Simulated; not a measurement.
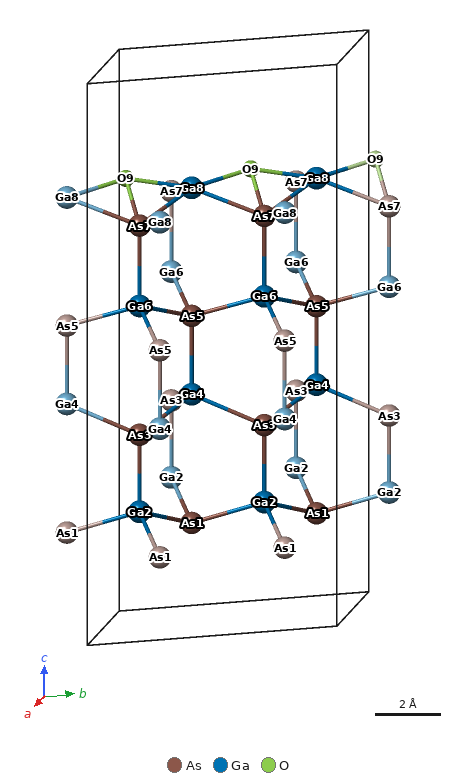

Figure 1. The structure as given in the input (ball-and-stick view of the 1 × 2 repeat of the cell, with the vacuum cut short, seen slightly off an axis; neighbours outside the cell are drawn fainter; atoms are numbered from 1 in the order of the input). An atom can appear more than once, as a periodic image.

## Geometry relaxation of Ga₄As₄O (part 1 of 3)

Ga₄As₄O (slab, 9 atoms in the cell), computed with DFT PBE, scalar-relativistic, plane waves, PAW, PAW set soft_1, spin-polarised.

The structure derives from a Materials Project entry. The input holds or restrains some coordinates. Forces given for the steps count only the free coordinates. Figures and captions count atoms from 1; the log counts them from 0 in places.

What the program printed:
```
Engine: dft, aarch64-unknown-linux-gnu
Pseudopotentials: kind: paw
Pseudopotential: As, paw, valence charge 15, recommended cutoff 420 eV (normal), [file]
Pseudopotential: Ga, paw, valence charge 13, recommended cutoff 420 eV (normal), [file]
Pseudopotential: O, paw, valence charge 6, recommended cutoff 420 eV (normal), [file]
Functional definition: PBE
  parameter kappa = 0.804
  parameter beta = 0.06672455060314922
  exchange = pbe_x(kappa = kappa, mu = beta*pi^2/3)
  correlation = pbe_c(beta = beta)
Crystal: 9 atoms, lattice volume = 374.598 Å³
Basis set: ecut = 420 eV, 7313 PW (Γ), exchange–correlation on 60×60×360 points (8 copies of the dense FFT grid, shifted against one another)
Bands: 72, of which v1, the nominal top of the filled ones, is band 59 counted from 1 (58 counted from 0)
Symmetry: 2 space group operations
k-points: 25 of 81 (time reversal used)
Non-local potential: As, projectors of the file, l = 0: 2, l = 1: 2, l = 2: 3, l = 3: 1
Non-local potential: Ga, projectors of the file, l = 0: 2, l = 1: 2, l = 2: 3, l = 3: 1
Non-local potential: O, projectors of the file, l = 0: 2, l = 1: 2, l = 2: 1
PAW form: soft (Blöchl's): semilocal exchange-correlation on the pseudo side does not see the compensation charge
PAW one-centre angular grid: As, 590 points (default); XC on 64 Gauss nodes
PAW one-centre angular grid: Ga, 590 points (default); XC on 64 Gauss nodes
PAW one-centre angular grid: O, 110 points (default); XC on 64 Gauss nodes
Initial density: superposition of atomic densities (neutral atoms: chi_scale 0, normalization atom)
Starting moments: Σ|m| = 2 μB on 1 of 9 sites
Initial wavefunctions: pseudopotential atomic-orbital guess
Functional: x = pbe(κ = 0.804, μ = 0.2195149727645171), c = pbe(β = 0.06672455060314922)
SCF iter   1: F=—  HF=-35123.590221 eV  |F-HF|=—  |Δ(HF+E_count)|=         —  Δρ=4.55e-2 (↑1.69e-2 ↓4.55e-2)  dr2=1.41e1  dr2_m=2.34e0  M=0.259 μB ∫|m|=0.535 μB  β_m=0.30  ethr=3.10e-3  p=-0.000 e·Å  D=-1.72e-6 V/Å  ΔV_dip=0.00 eV  dr2_dipole=4.10e0  V_vac-E_F(+/−)=6.43/6.43 eV  ⟨swp⟩=6.9  Hψ=14879  notcnv=0  defer=6
efield: sawtooth ramp at fractional position 0.8445 (placed from the atoms, in the widest stretch of the axis that holds none; the zero of the levels goes with the place), width 0.0400; the density the first Hamiltonian is built on has a dipole p = -0.000 e·Å; the dipole correction subtracts the counter field D = -1.72e-6 V/Å, which shifts the + side's vacuum level by +0.00 eV against the − side's; the planar-averaged density in the ramp window peaks in size at 1.7e-6 e/Å³
preconditioner: auto → LDOS  [metal: Δε(μ)=0.019 eV  Ē_g=13.960 eV  σ=0.050 eV  W_gap=0.21  n_scr=84 (ndim 8)  ℏωp=16.9 eV  f_vac=0.461  D(μ)=3.73/eV (n_scr^D=10)]
spin=Collinear: LDOS preconditioning applied to the charge; magnetization (m = ρ↑ − ρ↓) channel mixes plain (no charge-response kernel on spin).
SCF iter   2: F=—  HF=-35122.755618 eV  |F-HF|=—  |Δ(HF+E_count)|=   8.35e-1  Δρ=2.90e-2 (↑1.35e-2 ↓2.90e-2)  dr2=6.48e0  dr2_m=1.17e0  M=0.290 μB ∫|m|=0.509 μB  β_m=0.30  ethr=3.10e-3  p=0.088 e·Å  D=4.25e-2 V/Å  ΔV_dip=-1.12 eV  dr2_dipole=2.22e0  V_vac-E_F(+/−)=5.25/6.37 eV  ⟨swp⟩=2.3  Hψ=5719  notcnv=0  defer=376  κ⁻¹=1.0e0(r=1)
SCF iter   3: F=—  HF=-35122.445314 eV  |F-HF|=—  |Δ(HF+E_count)|=   3.10e-1  Δρ=1.84e-2 (↑1.84e-2 ↓8.21e-3)  dr2=1.14e0  dr2_m=5.45e-1  M=0.346 μB ∫|m|=0.529 μB  β_m=0.30  ethr=3.10e-3  p=0.207 e·Å  D=1.00e-1 V/Å  ΔV_dip=-2.64 eV  dr2_dipole=3.10e-1  V_vac-E_F(+/−)=3.56/6.20 eV  ⟨swp⟩=3.3  Hψ=6211  notcnv=0  defer=368  κ⁻¹=6.5e-3(r=2)
SCF iter   4: F=—  HF=-35122.469007 eV  |F-HF|=—  |Δ(HF+E_count)|=   2.37e-2  Δρ=1.13e-2 (↑1.13e-2 ↓9.11e-3)  dr2=3.72e-1  dr2_m=3.51e-1  M=0.310 μB ∫|m|=0.459 μB  β_m=0.30  ethr=9.63e-4  p=0.167 e·Å  D=8.08e-2 V/Å  ΔV_dip=-2.13 eV  dr2_dipole=2.12e-1  V_vac-E_F(+/−)=3.98/6.11 eV  ⟨swp⟩=2.4  Hψ=5378  notcnv=0  defer=364  κ⁻¹=5.0e-3(r=3)
SCF iter   5: F=—  HF=-35122.560682 eV  |F-HF|=—  |Δ(HF+E_count)|=   9.17e-2  Δρ=1.03e-2 (↑1.03e-2 ↓5.81e-3)  dr2=1.51e-1  dr2_m=2.13e-1  M=0.272 μB ∫|m|=0.405 μB  β_m=0.30  ethr=3.16e-4  p=0.177 e·Å  D=8.55e-2 V/Å  ΔV_dip=-2.26 eV  dr2_dipole=6.88e-3  V_vac-E_F(+/−)=3.72/5.98 eV  ⟨swp⟩=2.1  Hψ=3896  notcnv=0  defer=369  κ⁻¹=1.6e-3(r=4)
SCF iter   6: F=—  HF=-35122.577035 eV  |F-HF|=—  |Δ(HF+E_count)|=   1.64e-2  Δρ=6.46e-3 (↑6.46e-3 ↓6.38e-3)  dr2=7.83e-3  dr2_m=1.41e-1  M=0.254 μB ∫|m|=0.350 μB  β_m=0.30  ethr=1.28e-4  p=0.159 e·Å  D=7.67e-2 V/Å  ΔV_dip=-2.02 eV  dr2_dipole=9.37e-4  V_vac-E_F(+/−)=3.95/5.97 eV  ⟨swp⟩=2.4  Hψ=5023  notcnv=0  defer=370  κ⁻¹=8.0e-5(r=5)
SCF iter   7: F=—  HF=-35122.603930 eV  |F-HF|=—  |Δ(HF+E_count)|=   2.69e-2  Δρ=5.21e-3 (↑5.07e-3 ↓5.21e-3)  dr2=8.13e-3  dr2_m=9.06e-2  M=0.230 μB ∫|m|=0.307 μB  β_m=0.58  ethr=6.63e-6  p=0.153 e·Å  D=7.41e-2 V/Å  ΔV_dip=-1.95 eV  dr2_dipole=7.52e-3  V_vac-E_F(+/−)=3.95/5.91 eV  ⟨swp⟩=2.1  Hψ=5837  notcnv=0  defer=366
Mixer restart at iter 7: flushing history
spin-set hold released at iteration 7 (site moments contracting): the magnetisation degrees of freedom join the quasi-Newton model from the next iteration; the mixer history was flushed
SCF iter   8: F=—  HF=-35122.629320 eV  |F-HF|=—  |Δ(HF+E_count)|=   2.54e-2  Δρ=3.15e-3 (↑2.90e-3 ↓3.15e-3)  dr2=1.06e-2  dr2_m=3.14e-2  M=0.201 μB ∫|m|=0.255 μB  β_m=0.53  ethr=6.63e-6  p=0.152 e·Å  D=7.34e-2 V/Å  ΔV_dip=-1.94 eV  dr2_dipole=9.66e-3  V_vac-E_F(+/−)=3.96/5.90 eV  ⟨swp⟩=2.0  Hψ=5184  notcnv=0  defer=366
density mixer auto → msr1: a metal under ldos (density of states about μ 0.63 of a free-electron gas's, 84 screened modes)
SCF iter   9: F=—  HF=-35122.647627 eV  |F-HF|=—  |Δ(HF+E_count)|=   1.83e-2  Δρ=5.31e-4 (↑3.94e-4 ↓5.31e-4)  dr2=5.70e-3  dr2_m=7.00e-4  M=0.148 μB ∫|m|=0.165 μB  β_m=0.77  ethr=6.63e-6  p=0.148 e·Å  D=7.16e-2 V/Å  ΔV_dip=-1.89 eV  dr2_dipole=5.05e-3  V_vac-E_F(+/−)=3.97/5.86 eV  ⟨swp⟩=2.3  Hψ=5578  notcnv=0  defer=366
SCF iter  10: F=—  HF=-35122.652484 eV  |F-HF|=—  |Δ(HF+E_count)|=   4.86e-3  Δρ=2.67e-4 (↑2.46e-4 ↓2.67e-4)  dr2=3.87e-4  dr2_m=2.11e-4  M=0.139 μB ∫|m|=0.144 μB  β_m=0.88  ethr=4.83e-6  p=0.144 e·Å  D=6.96e-2 V/Å  ΔV_dip=-1.84 eV  dr2_dipole=1.90e-4  V_vac-E_F(+/−)=3.99/5.82 eV  ⟨swp⟩=2.0  Hψ=5497  notcnv=0  defer=362
SCF iter  11: F=—  HF=-35122.653435 eV  |F-HF|=—  |Δ(HF+E_count)|=   9.51e-4  Δρ=3.98e-4 (↑2.85e-4 ↓3.98e-4)  dr2=1.98e-3  dr2_m=3.90e-4  M=0.184 μB ∫|m|=0.189 μB  β_m=0.88  ethr=3.28e-7  p=0.143 e·Å  D=6.92e-2 V/Å  ΔV_dip=-1.83 eV  dr2_dipole=1.58e-3  V_vac-E_F(+/−)=3.98/5.81 eV  ⟨swp⟩=2.0  Hψ=5241  notcnv=0  defer=362
SCF iter  12: F=—  HF=-35122.653775 eV  |F-HF|=—  |Δ(HF+E_count)|=   3.40e-4  Δρ=4.35e-4 (↑3.08e-4 ↓4.35e-4)  dr2=2.68e-3  dr2_m=4.65e-4  M=0.199 μB ∫|m|=0.204 μB  β_m=0.84  ethr=3.28e-7  p=0.143 e·Å  D=6.91e-2 V/Å  ΔV_dip=-1.82 eV  dr2_dipole=2.12e-3  V_vac-E_F(+/−)=3.98/5.80 eV  ⟨swp⟩=1.9  Hψ=3878  notcnv=0  defer=362
SCF iter  13: F=-35122.424635 eV  HF=-35122.659885 eV  |F-HF|=2.35e-1  |Δ(HF+E_count)|=   6.11e-3  Δρ=7.96e-4 (↑7.96e-4 ↓7.61e-4)  dr2=1.36e-1  dr2_m=9.84e-4  M=0.349 μB ∫|m|=0.445 μB  β_m=0.97  ethr=3.28e-7  p=0.138 e·Å  D=6.64e-2 V/Å  ΔV_dip=-1.75 eV  dr2_dipole=1.02e-1  V_vac-E_F(+/−)=3.95/5.70 eV  ⟨swp⟩=3.5  Hψ=7176  notcnv=0  defer=362  recentre
SCF iter  14: F=-35122.626840 eV  HF=-35122.655303 eV  |F-HF|=2.85e-2  |Δ(HF+E_count)|=   4.58e-3  Δρ=6.25e-4 (↑3.43e-4 ↓6.25e-4)  dr2=1.70e-2  dr2_m=7.38e-4  M=0.258 μB ∫|m|=0.265 μB  β_m=0.99  ethr=3.28e-7  p=0.143 e·Å  D=6.90e-2 V/Å  ΔV_dip=-1.82 eV  dr2_dipole=1.31e-2  V_vac-E_F(+/−)=3.98/5.80 eV  ⟨swp⟩=3.0  Hψ=7672  notcnv=0  defer=356
SCF iter  15: F=-35122.652006 eV  HF=-35122.653722 eV  |F-HF|=1.72e-3  |Δ(HF+E_count)|=   1.58e-3  Δρ=3.57e-4 (↑3.57e-4 ↓2.91e-4)  dr2=1.39e-3  dr2_m=3.43e-4  M=0.176 μB ∫|m|=0.180 μB  β_m=0.93  ethr=3.28e-7  p=0.142 e·Å  D=6.84e-2 V/Å  ΔV_dip=-1.80 eV  dr2_dipole=9.50e-4  V_vac-E_F(+/−)=3.99/5.80 eV  ⟨swp⟩=2.0  Hψ=5518  notcnv=0  defer=356
SCF iter  16: F=-35122.656610 eV  HF=-35122.656606 eV  |F-HF|=3.78e-6  |Δ(HF+E_count)|=   2.88e-3  Δρ=4.06e-4 (↑3.57e-4 ↓4.06e-4)  dr2=5.04e-4  dr2_m=4.78e-4  M=0.261 μB ∫|m|=0.272 μB  β_m=1.00  ethr=3.28e-7  p=0.140 e·Å  D=6.75e-2 V/Å  ΔV_dip=-1.78 eV  dr2_dipole=3.42e-4  V_vac-E_F(+/−)=3.99/5.77 eV  ⟨swp⟩=2.9  Hψ=5802  notcnv=0  defer=356
SCF iter  17: F=-35122.653852 eV  HF=-35122.658404 eV  |F-HF|=4.55e-3  |Δ(HF+E_count)|=   1.80e-3  Δρ=3.30e-4 (↑2.45e-4 ↓3.30e-4)  dr2=2.87e-3  dr2_m=2.14e-4  M=0.309 μB ∫|m|=0.331 μB  β_m=1.00  ethr=3.28e-7  p=0.138 e·Å  D=6.69e-2 V/Å  ΔV_dip=-1.76 eV  dr2_dipole=2.11e-3  V_vac-E_F(+/−)=3.98/5.74 eV  ⟨swp⟩=2.7  Hψ=5443  notcnv=0  defer=356  recentre
SCF iter  18: F=-35122.642976 eV  HF=-35122.659154 eV  |F-HF|=1.62e-2  |Δ(HF+E_count)|=   7.51e-4  Δρ=3.87e-4 (↑3.87e-4 ↓2.71e-4)  dr2=9.83e-3  dr2_m=3.16e-5  M=0.346 μB ∫|m|=0.394 μB  β_m=1.00  ethr=3.28e-7  p=0.135 e·Å  D=6.51e-2 V/Å  ΔV_dip=-1.72 eV  dr2_dipole=6.54e-3  V_vac-E_F(+/−)=3.98/5.70 eV  ⟨swp⟩=3.0  Hψ=6556  notcnv=0  defer=356  recentre
SCF iter  19: F=-35122.652052 eV  HF=-35122.657767 eV  |F-HF|=5.71e-3  |Δ(HF+E_count)|=   1.39e-3  Δρ=4.16e-4 (↑3.05e-4 ↓4.16e-4)  dr2=3.57e-3  dr2_m=3.76e-4  M=0.299 μB ∫|m|=0.312 μB  β_m=0.24  ethr=3.28e-7  p=0.139 e·Å  D=6.74e-2 V/Å  ΔV_dip=-1.78 eV  dr2_dipole=2.72e-3  V_vac-E_F(+/−)=3.98/5.76 eV  ⟨swp⟩=3.0  Hψ=7112  notcnv=0  defer=356  recentre
SCF iter  20: F=-35122.655872 eV  HF=-35122.657025 eV  |F-HF|=1.15e-3  |Δ(HF+E_count)|=   7.42e-4  Δρ=4.05e-4 (↑3.37e-4 ↓4.05e-4)  dr2=1.12e-3  dr2_m=4.44e-4  M=0.271 μB ∫|m|=0.285 μB  β_m=0.34  ethr=3.28e-7  p=0.139 e·Å  D=6.74e-2 V/Å  ΔV_dip=-1.78 eV  dr2_dipole=8.20e-4  V_vac-E_F(+/−)=3.98/5.76 eV  ⟨swp⟩=2.0  Hψ=5128  notcnv=0  defer=353
SCF iter  21: F=-35122.656046 eV  HF=-35122.657826 eV  |F-HF|=1.78e-3  |Δ(HF+E_count)|=   8.00e-4  Δρ=3.43e-4 (↑2.70e-4 ↓3.43e-4)  dr2=1.33e-3  dr2_m=3.04e-4  M=0.298 μB ∫|m|=0.312 μB  β_m=0.21  ethr=3.28e-7  p=0.139 e·Å  D=6.70e-2 V/Å  ΔV_dip=-1.77 eV  dr2_dipole=1.01e-3  V_vac-E_F(+/−)=3.98/5.75 eV  ⟨swp⟩=2.0  Hψ=4071  notcnv=0  defer=353
SCF iter  22: F=-35122.658049 eV  HF=-35122.658755 eV  |F-HF|=7.06e-4  |Δ(HF+E_count)|=   9.29e-4  Δρ=1.64e-4 (↑1.17e-4 ↓1.64e-4)  dr2=4.80e-4  dr2_m=6.51e-5  M=0.329 μB ∫|m|=0.350 μB  β_m=0.46  ethr=3.28e-7  p=0.137 e·Å  D=6.61e-2 V/Å  ΔV_dip=-1.74 eV  dr2_dipole=3.65e-4  V_vac-E_F(+/−)=3.98/5.73 eV  ⟨swp⟩=2.6  Hψ=5392  notcnv=0  defer=353
SCF iter  23: F=-35122.658810 eV  HF=-35122.658941 eV  |F-HF|=1.32e-4  |Δ(HF+E_count)|=   1.86e-4  Δρ=3.19e-5 (↑3.19e-5 ↓1.67e-5)  dr2=7.50e-5  dr2_m=1.36e-6  M=0.347 μB ∫|m|=0.374 μB  β_m=0.63  ethr=3.28e-7  p=0.135 e·Å  D=6.54e-2 V/Å  ΔV_dip=-1.72 eV  dr2_dipole=6.20e-5  V_vac-E_F(+/−)=3.98/5.71 eV  ⟨swp⟩=2.0  Hψ=5381  notcnv=0  defer=353
SCF iter  24: F=-35122.658925 eV  HF=-35122.658945 eV  |F-HF|=2.08e-5  |Δ(HF+E_count)|=   4.14e-6  Δρ=1.74e-5 (↑1.74e-5 ↓1.44e-5)  dr2=1.48e-5  dr2_m=7.59e-7  M=0.341 μB ∫|m|=0.366 μB  β_m=0.74  ethr=1.32e-8  p=0.135 e·Å  D=6.54e-2 V/Å  ΔV_dip=-1.73 eV  dr2_dipole=7.98e-6  V_vac-E_F(+/−)=3.99/5.71 eV  ⟨swp⟩=17.5  Hψ=30829  notcnv=0
SCF iter  25: F=-35122.658944 eV  HF=-35122.658949 eV  |F-HF|=4.13e-6  |Δ(HF+E_count)|=   3.19e-6  Δρ=7.83e-6 (↑7.83e-6 ↓3.57e-6)  dr2=2.60e-6  dr2_m=7.81e-8  M=0.344 μB ∫|m|=0.370 μB  β_m=0.87  ethr=1.26e-8  p=0.135 e·Å  D=6.54e-2 V/Å  ΔV_dip=-1.72 eV  dr2_dipole=1.92e-6  V_vac-E_F(+/−)=3.99/5.71 eV  ⟨swp⟩=13.5  Hψ=31320  notcnv=0
SCF iter  26: F=-35122.658948 eV  HF=-35122.658949 eV  |F-HF|=4.66e-7  |Δ(HF+E_count)|=   2.86e-7  Δρ=3.43e-6 (↑3.43e-6 ↓1.82e-6)  dr2=4.32e-7  dr2_m=1.11e-8  M=0.344 μB ∫|m|=0.369 μB  ethr=2.20e-9  p=0.135 e·Å  D=6.54e-2 V/Å  ΔV_dip=-1.72 eV  dr2_dipole=1.88e-7  V_vac-E_F(+/−)=3.99/5.71 eV  ⟨swp⟩=10.9  Hψ=24842  notcnv=0
at 1 of the mixer's solves, the last at iteration 12, it left a direction of its history that read negative out of its fit and stepped the other way along it
SCF 1 converged in 26 iterations: F = -35122.658948 eV  dr2 = 4.32e-7
  greatest PAW one-centre occupation: 0.999 electrons in one spin orbital (limit 2), on the As atom at site 6 (counted from 0), in its partial waves of l = 2
relax step   1: F+E_penalty+E_count = -35122.65894833 eV  Δ(F+E_penalty+E_count) = +0.000e0 eV  max|allowed force component| = 1.046e0 eV/Å  Δτ_max = 0.0000 Å  (26 SCF iters, dr2 threshold 1.56e-5 eV, accepted)
Initial density: handed on by an earlier stage of this run
Starting moments: Σ|m| = 2 μB on 1 of 9 sites; this step starts from the density that it was given
Initial wavefunctions: those handed on with the density
iter 1 solved again at ethr=1.99e-4 eV; its pass at ethr=3.10e-3 eV (dr2=2.35e-1 eV) is discarded
```

Timing: the PBE relaxation behind this (9 atoms in its input) took 4.3 min (wall time) on 4 threads of Arm Neoverse V2, with a peak memory of 1.6 GiB. The command was `dft run input.yaml --threads 4 --pin off --max-ram 12288MiB --backend cpu --events-out ev --progress --plain --runs-dir out`. The host was shared with other jobs. The program was a development build.
